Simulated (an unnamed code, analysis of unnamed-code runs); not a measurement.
# YVO4 (I4_1/amd): does an added electron stay on Y?

Aim: the energy barrier that a trapped electron meets when it moves from one Y atom to another one nearby in YVO4 (I4_1/amd). The model is a cell of 96 host atoms.

Method: plane-wave PAW DFT, PBEsol+U; relaxation of all atoms of a supercell at fixed charge in a uniform background; PAW set soft_1, in the unnamed code.

### Step 1. The structure

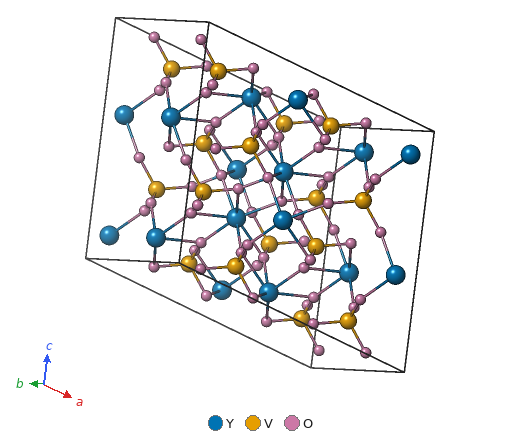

The starting structure, seen slightly off an axis (yttrium blue, vanadium orange, oxygen pink).

The cell holds 96 atoms: 16 Y, 16 V and 64 O. Its edges and angles: a = 11.832 Å, b = 11.832 Å, c = 11.832 Å, α = 106.1°, β = 106.1°, γ = 116.3°. It derives from YVO4 (space group I4_1/amd). Nearest the centre at fractional (0.438, 0.562, 0.375): O79 at 1.33 Å, O9 at 1.33 Å, Y26 at 1.94 Å, Y85 at 1.94 Å, O53 at 2.88 Å, O10 at 2.88 Å, O92 at 2.88 Å, O35 at 2.88 Å.

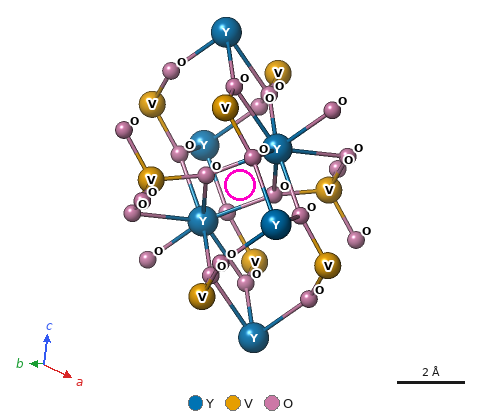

The atoms within 5 Å of the centre. A ring marks the centre wherever it is empty.

Hubbard terms: Y d 4.0 eV. They were chosen, not fitted, to curb self-interaction in the shells named, the trial site's among them. The two sites are Y85 and Y26. The cell's shortest repeat is 11.8 Å.

### Step 2. The cell without the carrier

The neutral cell is relaxed first, from small random displacements, so that bond lengths and moments with the carrier can be set beside those of a relaxed cell without it.

neutral.relax/input.yaml

```yaml
crystal:
  lattice:
    - [-7.10835796, 7.10835796, 6.23950388]
    - [7.10835796, -7.10835796, 6.23950388]
    - [7.10835796, 7.10835796, -6.23950388]
  atoms:
    - { symbol: "Y", position: [0.0, 0.0, 0.0] }
    - { symbol: "Y", position: [0.375, 0.125, 0.25] }
    - { symbol: V, position: [0.25, 0.25, 0.0] }
    - { symbol: V, position: [0.125, 0.375, 0.25] }
    - { symbol: O, position: [0.037602, 0.379913, 0.342311] }
    - { symbol: O, position: [0.254913, 0.162602, 0.092311] }
    - { symbol: O, position: [0.070291, 0.162602, 0.407689] }
    - { symbol: O, position: [0.037602, 0.195291, 0.157689] }
    - { symbol: O, position: [0.304709, 0.462398, 0.342311] }
    - { symbol: O, position: [0.337398, 0.429709, 0.092311] }
    - { symbol: O, position: [0.337398, 0.245087, 0.407689] }
    - { symbol: O, position: [0.120087, 0.462398, 0.157689] }
    - { symbol: "Y", position: [0.0, 0.0, 0.5] }
    - { symbol: "Y", position: [0.375, 0.125, 0.75] }
    - { symbol: V, position: [0.25, 0.25, 0.5] }
    - { symbol: V, position: [0.125, 0.375, 0.75] }
    - { symbol: O, position: [0.037602, 0.379913, 0.842311] }
    - { symbol: O, position: [0.254913, 0.162602, 0.592311] }
    - { symbol: O, position: [0.070291, 0.162602, 0.907689] }
    - { symbol: O, position: [0.037602, 0.195291, 0.657689] }
    - { symbol: O, position: [0.304709, 0.462398, 0.842311] }
    - { symbol: O, position: [0.337398, 0.429709, 0.592311] }
    - { symbol: O, position: [0.337398, 0.245087, 0.907689] }
    - { symbol: O, position: [0.120087, 0.462398, 0.657689] }
    - { symbol: "Y", position: [0.0, 0.5, 0.0] }
    - { symbol: "Y", position: [0.375, 0.625, 0.25] }
    - { symbol: V, position: [0.25, 0.75, 0.0] }
    - { symbol: V, position: [0.125, 0.875, 0.25] }
    - { symbol: O, position: [0.037602, 0.879913, 0.342311] }
    - { symbol: O, position: [0.254913, 0.662602, 0.092311] }
    - { symbol: O, position: [0.070291, 0.662602, 0.407689] }
    - { symbol: O, position: [0.037602, 0.695291, 0.157689] }
    - { symbol: O, position: [0.304709, 0.962398, 0.342311] }
    - { symbol: O, position: [0.337398, 0.929709, 0.092311] }
    - { symbol: O, position: [0.337398, 0.745087, 0.407689] }
    - { symbol: O, position: [0.120087, 0.962398, 0.157689] }
    - { symbol: "Y", position: [0.0, 0.5, 0.5] }
    - { symbol: "Y", position: [0.375, 0.625, 0.75] }
    - { symbol: V, position: [0.25, 0.75, 0.5] }
    - { symbol: V, position: [0.125, 0.875, 0.75] }
    - { symbol: O, position: [0.037602, 0.879913, 0.842311] }
    - { symbol: O, position: [0.254913, 0.662602, 0.592311] }
    - { symbol: O, position: [0.070291, 0.662602, 0.907689] }
    - { symbol: O, position: [0.037602, 0.695291, 0.657689] }
    - { symbol: O, position: [0.304709, 0.962398, 0.842311] }
    - { symbol: O, position: [0.337398, 0.929709, 0.592311] }
    - { symbol: O, position: [0.337398, 0.745087, 0.907689] }
    - { symbol: O, position: [0.120087, 0.962398, 0.657689] }
    - { symbol: "Y", position: [0.5, 0.0, 0.0] }
    - { symbol: "Y", position: [0.875, 0.125, 0.25] }
    - { symbol: V, position: [0.75, 0.25, 0.0] }
    - { symbol: V, position: [0.625, 0.375, 0.25] }
    - { symbol: O, position: [0.537602, 0.379913, 0.342311] }
    - { symbol: O, position: [0.754913, 0.162602, 0.092311] }
    - { symbol: O, position: [0.570291, 0.162602, 0.407689] }
    - { symbol: O, position: [0.537602, 0.195291, 0.157689] }
    - { symbol: O, position: [0.804709, 0.462398, 0.342311] }
    - { symbol: O, position: [0.837398, 0.429709, 0.092311] }
    - { symbol: O, position: [0.837398, 0.245087, 0.407689] }
    - { symbol: O, position: [0.620087, 0.462398, 0.157689] }
    - { symbol: "Y", position: [0.5, 0.0, 0.5] }
    - { symbol: "Y", position: [0.875, 0.125, 0.75] }
    - { symbol: V, position: [0.75, 0.25, 0.5] }
    - { symbol: V, position: [0.625, 0.375, 0.75] }
    - { symbol: O, position: [0.537602, 0.379913, 0.842311] }
    - { symbol: O, position: [0.754913, 0.162602, 0.592311] }
    - { symbol: O, position: [0.570291, 0.162602, 0.907689] }
    - { symbol: O, position: [0.537602, 0.195291, 0.657689] }
    - { symbol: O, position: [0.804709, 0.462398, 0.842311] }
    - { symbol: O, position: [0.837398, 0.429709, 0.592311] }
    - { symbol: O, position: [0.837398, 0.245087, 0.907689] }
    - { symbol: O, position: [0.620087, 0.462398, 0.657689] }
    - { symbol: "Y", position: [0.5, 0.5, 0.0] }
    - { symbol: "Y", position: [0.875, 0.625, 0.25] }
    - { symbol: V, position: [0.75, 0.75, 0.0] }
    - { symbol: V, position: [0.625, 0.875, 0.25] }
    - { symbol: O, position: [0.537602, 0.879913, 0.342311] }
    - { symbol: O, position: [0.754913, 0.662602, 0.092311] }
    - { symbol: O, position: [0.570291, 0.662602, 0.407689] }
    - { symbol: O, position: [0.537602, 0.695291, 0.157689] }
    - { symbol: O, position: [0.804709, 0.962398, 0.342311] }
    - { symbol: O, position: [0.837398, 0.929709, 0.092311] }
    - { symbol: O, position: [0.837398, 0.745087, 0.407689] }
    - { symbol: O, position: [0.620087, 0.962398, 0.157689] }
    - { symbol: "Y", position: [0.5, 0.5, 0.5] }
    - { symbol: "Y", position: [0.875, 0.625, 0.75] }
    - { symbol: V, position: [0.75, 0.75, 0.5] }
    - { symbol: V, position: [0.625, 0.875, 0.75] }
    - { symbol: O, position: [0.537602, 0.879913, 0.842311] }
    - { symbol: O, position: [0.754913, 0.662602, 0.592311] }
    - { symbol: O, position: [0.570291, 0.662602, 0.907689] }
    - { symbol: O, position: [0.537602, 0.695291, 0.657689] }
    - { symbol: O, position: [0.804709, 0.962398, 0.842311] }
    - { symbol: O, position: [0.837398, 0.929709, 0.592311] }
    - { symbol: O, position: [0.837398, 0.745087, 0.907689] }
    - { symbol: O, position: [0.620087, 0.962398, 0.657689] }
basis:
  ecutwfc: 420
  xc_grid: 2
hamiltonian:
  xc: pbesol
  hubbard:
    sites: [{ species: "Y", l: d, u_eff: 4.0 }]
    projectors: ortho-atomic
  pseudopotentials: { kind: paw, paw: { folder: soft_1 }, xc_functional: pbe }
kpoints:
  mp_grid: { grid: [1, 1, 1] }
scf:
  occupations: { method: fermi_dirac, width: 0.01 }
  max_iter: 120
  lower_state_search: "off"
output:
  forces: true
relax:
  f_tol: 0.02
  max_steps: 70
  random_displacement: { amplitude: 0.04, seed: 4273 }
checkpoint:
  write: "../neutral.relax.run"
  compress: false
  write_wavefunctions: true
  write_every: 100000
```

On the command line:

```bash
$ dft run input.yaml --threads 32 --pin off --max-ram 84787MiB --backend cuda --events-out ev --progress --plain --runs-dir out --max-vram 78GiB
```

Numbers of over 12 decimals in the logs are rounded to 6 here.

Output:

```text
[... repeated set-up lines and file paths are left out, and long positions are rounded to six places ...]
Engine: dft, aarch64-unknown-linux-gnu
Pseudopotentials: kind: paw
Pseudopotential: Y, paw, valence charge 11, recommended cutoff 420 eV (normal), soft_1/Y.paw
Pseudopotential: V, paw, valence charge 13, recommended cutoff 420 eV (normal), soft_1/V.paw
Pseudopotential: O, paw, valence charge 6, recommended cutoff 420 eV (normal), soft_1/O.paw
Functional definition: PBEsol
  exchange = pbesol_x
  correlation = pbesol_c
[...]
Crystal: 96 atoms, lattice volume = 1261.097 Å³
Basis set: ecut = 420 eV, 24569 PW (Γ), exchange–correlation on 160×160×160 points (8 copies of the dense FFT grid, shifted against one another)
Bands: 480, of which v1, the nominal top of the filled ones, is band 384 counted from 1 (383 counted from 0)
Symmetry: 1 space group operations
k-points: 1
Non-local potential: Y, projectors of the file, l = 0: 3, l = 1: 2, l = 2: 2, l = 3: 1
Non-local potential: V, projectors of the file, l = 0: 3, l = 1: 2, l = 2: 3, l = 3: 1
Non-local potential: O, projectors of the file, l = 0: 2, l = 1: 2, l = 2: 1
PAW form: soft (Blöchl's): semilocal exchange-correlation on the pseudo side does not see the compensation charge
PAW frozen core: Y, regenerated for the run's functional, and the local potential with it (the file was generated under x = pbe(κ = 0.804, μ = 0.219515), c = pbe(β = 0.066725))
PAW frozen core: V, regenerated for the run's functional, and the local potential with it (the file was generated under x = pbe(κ = 0.804, μ = 0.219515), c = pbe(β = 0.066725))
[...]
Harris-Foulkes:  -142874.059951 eV  (|F-HF|=3.29e-8)
Internal energy: -142874.059951 eV  (E = F + TS)
E sigma→0 (E₀):  -142874.059951 eV
Fermi energy:    8.136605 eV
--- Per-component energies (eV) ---
  E_band       = -6673.875617
  E_kinetic    = 20557.410633
  E_local      = -59314.709297  (includes V_loc(G=0)·N_el)
  E_nonlocal   = 5084.601182
  E_hartree    = 22567.814424
  E_xc         = -9206.070369
  E_vxc        = -11426.671506  (∫ρ·V_xc dr)
  E_hubbard    = 37.322108  (on-site DFT+U / exact-exchange correction)
  E_vhub       = 31.076494  (the Hubbard potential's part of the band-sum identity)
  E_paw        = -71814.790978  (= ΣΔE_a)
  E_vpaw       = -6741.295156  (= ΣTr[D̂ρ^β])
  E_aug_tail   = 0.070970  (compensation charges beyond the density's cutoff)
  E_ewald      = -50792.742294
  E_core_change = 7.033669  (= ΣΔE_core)
  E_smearing   = -0.000000  (= −TS)
  E_closure    = 0.000000  (closes the sum)
  Σ components = -142874.059951   (vs F -142874.059951, Δ=0.00e0)
--- Forces (eV/Å), atoms counted from 1 ---
  atom   1  Y     -0.00039938    -0.00016413    -0.00024703
  atom   2  Y      0.00001779     0.00011878     0.00006674
  [... 1 atom left out ...]
  atom   4  V      0.00066594     0.00010603     0.00108604
  [... 2 atoms left out ...]
  [... 90 more lines of this table ...]
  max |Σ_I F_I| component: 2.39e-5 eV/Å
--- Band table (eV) ---
  k-point 0: bands = ["-56.6789", "-56.6789", "-56.6788", "-56.6788", "-56.6784", "-56.6783", "-56.6783", "-56.6783", "-56.6782", [... rest cut ...]
Occupation matrices written to <dir>
--- Relaxed structure (5 steps of the walk, 5 accepted, 0 SCFs on fresh bases) ---
  F+E_penalty+E_count = -142874.05995082 eV   max|allowed force component| = 1.498e-3 eV/Å
  atoms:
    - { symbol: Y, position: [0.000272, 0.000291, 9.078307803169439e-5] }
    - { symbol: Y, position: [0.375260, 0.125335, 0.250141] }
    [... 1 atom left out ...]
    - { symbol: V, position: [0.125305, 0.375276, 0.250121] }
    [... 2 atoms left out ...]
  [... 90 more lines of this table ...]
[key lines of the parts left out:]
SCF converged after 8 iterations
Free energy (F): -142874.059951 eV
```

Elapsed: 5.3 s, on 1 × NVIDIA GB200 with 32 threads of Arm Neoverse V2, shared host; peak memory 1.5 GiB; 24 s of CPU time.

The largest displacement from an ideal site is 0.008 Å.

(Part 1 of 2 ends here.)

[Logs are printed without paths, hosts, clocks, repeated set-up lines and the standing remarks that a program may print on its own settings, such as how far it seeks lower states.]

[Hosts, paths, dates, database ids (printed as entryN), source tags and the programs' standing remarks are cut or masked in the printed files.]
